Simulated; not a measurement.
# HF: geometry relaxation

HF, computed with RKS PBE0-D4/def2-TZVP.

Figures and captions count atoms from 1; the log counts them from 0 in places.

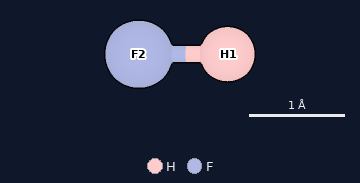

**Figure 1.** The input geometry (ball-and-stick view, seen on its broad side; atoms are numbered from 1 in the order of the input). Bond lengths as drawn: F–H 0.94 Å.

**The input**
```yaml
crystal:
  periodic: [false, false, false]
  atoms:
    - {symbol: H, position_ang: [1.853988, 0.279921, -0.294184]}
    - {symbol: F, position_ang: [2.267170, 1.118333, -0.247348]}
basis:
  gaussian: {orbitals: def2-TZVP}
hamiltonian: {xc: pbe0, dispersion: d4}
relax: {f_tol: 0.005, max_steps: 200}
```

Command:
```bash
dft run in.yaml --threads 4 --pin off --events-out ev --progress --plain --max-ram 9574MiB
```

**The program's output**
```
Functional definition: PBE0
  name "PBE0"
  cite "Adamo & Barone, J. Chem. Phys. 110, 6158 (1999) doi:10.1063/1.478522"
  cite "Perdew, Burke & Ernzerhof, Phys. Rev. Lett. 77, 3865 (1996) doi:10.1103/PhysRevLett.77.3865"
  parent pbe
  parameter a = 0.25
  parameter kappa = 0.804
  parameter beta = 0.06672455060314922
  exchange = (1 - a)*pbe_x(kappa = kappa, mu = beta*pi^2/3) + a*exact_x
  correlation = pbe_c(beta = beta)
200 factors; their error is unknown
mean field evaluation 1: about -2730.4131 eV, gradient 3.1e1 eV
mean field evaluation 2: about -2729.0967 eV, gradient 4.6e1 eV
mean field evaluation 4: about -2731.7817 eV, gradient 1.3e-1 eV
mean field evaluation 8: about -2731.7944 eV, gradient 1.1e-2 eV
mean field -2731.79438670 eV, -100.3915920346 hartree, gradient 6.8e-6 eV, S^2 0.000000; 0 other end points of the search recorded, 0 dependent functions left out
the calculation of the forces begins
reference -2731.79439537 eV, -100.3915923531 hartree; 5, 5 occupied and 32, 32 virtual orbitals, 200 factors
relax step   1: F+E_penalty+E_count = -2731.79590518 eV  Δ(F+E_penalty+E_count) = +0.000e0 eV  max|allowed force component| = 8.124e-1 eV/Å  Δτ_max = 0.0000 Å  (21 SCF iters, accepted)
these checks for a lower state are left out or cut short: starts, cluster_reference, orbital_swaps, neighbouring_geometries, increment
200 factors; their error is unknown
mean field evaluation 16: about -2731.7887 eV, gradient 1.7e-3 eV
mean field -2731.80136642 eV, -100.3918485345 hartree, gradient 2.4e-5 eV, S^2 0.000000; 0 other end points of the search recorded, 0 dependent functions left out
the calculation of the forces begins
reference -2731.80137491 eV, -100.3918488464 hartree; 5, 5 occupied and 32, 32 virtual orbitals, 200 factors
relax step   2: F+E_penalty+E_count = -2731.80288081 eV  Δ(F+E_penalty+E_count) = -6.976e-3 eV  max|allowed force component| = 1.785e-1 eV/Å  Δτ_max = 0.0062 Å  (25 SCF iters, accepted)
these checks for a lower state are left out or cut short: starts, cluster_reference, orbital_swaps, neighbouring_geometries, increment
200 factors; their error is unknown
mean field -2731.80169943 eV, -100.3918607724 hartree, gradient 2.5e-5 eV, S^2 0.000000; 0 other end points of the search recorded, 0 dependent functions left out
the calculation of the forces begins
reference -2731.80170787 eV, -100.3918610824 hartree; 5, 5 occupied and 32, 32 virtual orbitals, 200 factors
relax step   3: F+E_penalty+E_count = -2731.80321268 eV  Δ(F+E_penalty+E_count) = -3.319e-4 eV  max|allowed force component| = 7.524e-3 eV/Å  Δτ_max = 0.0017 Å  (25 SCF iters, accepted)
these checks for a lower state are left out or cut short: starts, cluster_reference, orbital_swaps, neighbouring_geometries, increment
200 factors; their error is unknown
mean field evaluation 32: about -2731.7890 eV, gradient 2.0e-5 eV
mean field -2731.80169963 eV, -100.3918607795 hartree, gradient 2.5e-5 eV, S^2 0.000000; 0 other end points of the search recorded, 0 dependent functions left out
the calculation of the forces begins
reference -2731.80170806 eV, -100.3918610896 hartree; 5, 5 occupied and 32, 32 virtual orbitals, 200 factors
relax step   4: F+E_penalty+E_count = -2731.80321295 eV  Δ(F+E_penalty+E_count) = -2.714e-7 eV  max|allowed force component| = 5.488e-3 eV/Å  Δτ_max = 0.0001 Å  (25 SCF iters, accepted)
these checks for a lower state are left out or cut short: starts, cluster_reference, orbital_swaps, neighbouring_geometries, increment
200 factors; their error is unknown
mean field -2731.80169997 eV, -100.3918607921 hartree, gradient 2.5e-5 eV, S^2 0.000000; 0 other end points of the search recorded, 0 dependent functions left out
the calculation of the forces begins
reference -2731.80170840 eV, -100.3918611022 hartree; 5, 5 occupied and 32, 32 virtual orbitals, 200 factors
relax step   5: F+E_penalty+E_count = -2731.80321326 eV  Δ(F+E_penalty+E_count) = -3.092e-7 eV  max|allowed force component| = 1.068e-6 eV/Å  Δτ_max = 0.0001 Å  (25 SCF iters, accepted)
200 factors; their error is unknown
mean field evaluation 64: about -2731.8017 eV, gradient 1.7e-4 eV
```

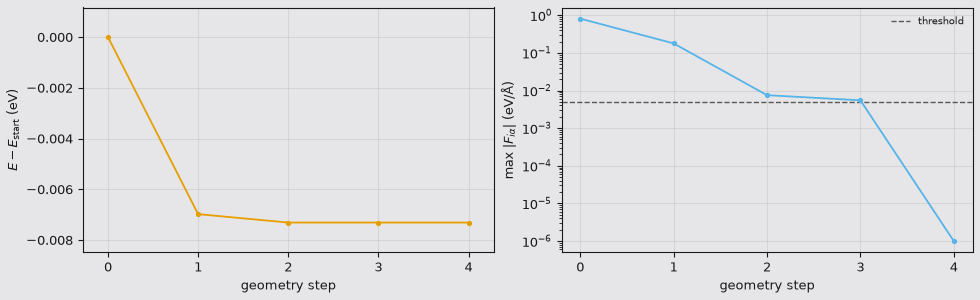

**Figure 2.** Progress of the relaxation, step by step (the first geometry is step 0 here and step 1 in the log). The largest moves after the best rigid fit, 0.008 Å, are those of H1 and F2. Largest moves by element: H 0.008 Å, F 0.008 Å. Distances before and after: H1–F2 0.936 → 0.920 Å. The energy falls by 0.007 eV in 4 geometry steps. Largest force component: 0.81 eV/Å at the start, under 0.0001 eV/Å at the end. (Atoms are counted from 1 in the order of the input.)

```
mean field -2731.80169997 eV, -100.3918607921 hartree, gradient 2.5e-5 eV, S^2 0.000000; 1 other end points of the search recorded, 0 dependent functions left out
the calculation of the forces begins
reference -2731.80170840 eV, -100.3918611022 hartree; 5, 5 occupied and 32, 32 virtual orbitals, 200 factors
Total energy: -2731.80322170 eV, -100.3919167147 hartree
Atom 0 at     1.857479     0.287005    -0.293788 Å, force     0.000001     0.000001     0.000000 eV/Å
Atom 1 at     2.263679     1.111249    -0.247744 Å, force    -0.000001    -0.000001    -0.000000 eV/Å
Dipole moment:    -0.176962    -0.359085    -0.020059 e Å
```

**Trajectory as extended XYZ (Å, eV, eV/Å), 5 frames, from step=1 to step=5**
```
2
Properties=species:S:1:pos:R:3:forces:R:3 step=1 energy=-2731.79590
H     1.8540    0.2799   -0.2942    0.4004   0.8124   0.0454
F     2.2672    1.1183   -0.2473   -0.4004  -0.8124  -0.0454
2
Properties=species:S:1:pos:R:3:forces:R:3 step=2 energy=-2731.80288
H     1.8567    0.2855   -0.2939    0.0880   0.1785   0.0100
F     2.2644    1.1127   -0.2477   -0.0880  -0.1785  -0.0100
2
Properties=species:S:1:pos:R:3:forces:R:3 step=3 energy=-2731.80321
H     1.8575    0.2871   -0.2938   -0.0037  -0.0075  -0.0004
F     2.2636    1.1112   -0.2477    0.0037   0.0075   0.0004
2
Properties=species:S:1:pos:R:3:forces:R:3 step=4 energy=-2731.80321
H     1.8575    0.2870   -0.2938    0.0027   0.0055   0.0003
F     2.2637    1.1113   -0.2477   -0.0027  -0.0055  -0.0003
2
Properties=species:S:1:pos:R:3:forces:R:3 step=5 energy=-2731.80321
H     1.8575    0.2870   -0.2938    0.0000   0.0000   0.0000
F     2.2637    1.1112   -0.2477    0.0000   0.0000   0.0000
```

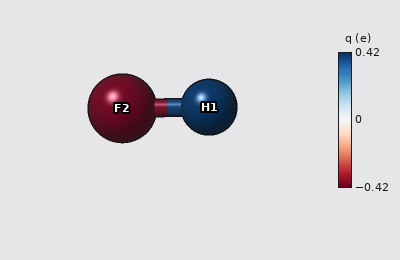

**Figure 3.** Mulliken charges, as the colour of each atom (ball-and-stick view, seen on its broad side; atoms are numbered from 1 in the order of the input). By element: H +0.40 and F −0.40 e.

**Key numbers**

- outcome: converged
- total energy: −2731.8032 eV
- mean-field energy: −2731.8017 eV
- dispersion energy: −0.0015 eV
- SCF solution under orbital rotations: stable
- largest force (length of the vector) at the end: under 0.001 eV/Å
- dipole moment: 1.93 D
- hardware: 4 threads of Arm Neoverse V2, 23 GiB of memory available, shared host
- peak memory: 0.44 GiB

The PBE0-D4/def2-TZVP relaxation behind this (2 atoms in its input) took 0.5 s of wall time on 4 threads of Arm Neoverse V2. The machine was shared, and the program was a development build.
